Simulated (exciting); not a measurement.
# The O K absorption edge of Al₂O₃ from the Bethe–Salpeter equation

Corundum (Al₂O₃) (space group R3̄c, No. 167), with a = 4.760 Å and c = 12.996 Å. The absorbing O atom has four Al at 1.85 to 1.97 Å as nearest neighbours. The all-electron program exciting solved the Bethe–Salpeter equation for the O K edge on PBE bands, with 30 empty bands on 3 × 3 × 3 k-points and a Lorentzian half width of 0.45 eV. The curves differ in how much of the interaction between the excited electron and the core hole they keep.

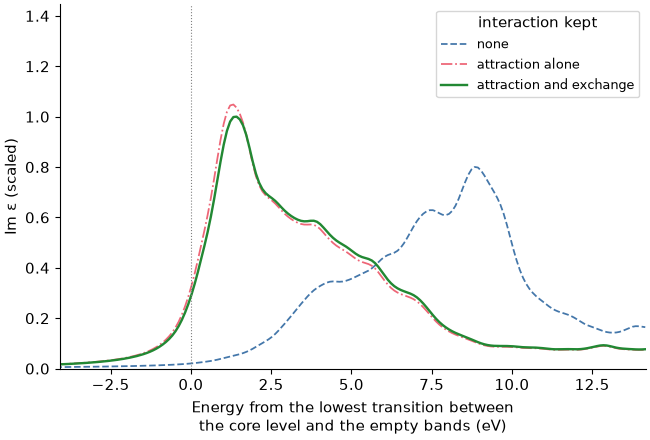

In the range drawn the curve without any interaction is highest at 8.9 eV, the one with the full interaction at 1.4 eV. Of the absorption drawn, the part below 3 eV rises from 5 to 48 %: the attraction between the electron and the hole moves weight down. The first bright line lies within 0.1 eV of the plot's zero. On 27 k-points such energies aren't converged. The exchange part pushes the other way: without it the part below 3 eV would be 50 %. Fine structure above the first lines is partly a ripple of the mesh. The computed onset is no measured edge energy, so only energy differences are shown.

Measured cost of this study's runs, whether or not they are used above (exciting, PBE, LAPW, Al2O3, 10 atoms, k-mesh 3×3×3), on shared hosts:

| run | empty bands | hardware | runs | wall time |
| --- | --- | --- | --- | --- |
| SCF | – | 4 MPI ranks of Arm Neoverse V1 | 2 | 96 s to 1.7 min each |
| core-level BSE | 30 | 4 MPI ranks of Arm Neoverse V1 | 1 | 12 min |
| independent-particle core spectrum, from stored matrix elements | 30 | 4 threads of Arm Neoverse V1 | 1 | 1.5 s |
| core-level BSE without exchange, from stored matrix elements | 30 | 4 threads of Arm Neoverse V1 | 1 | 4.5 s |

Each time is that of one step. Some steps read the files of earlier runs, which need not all be listed here.
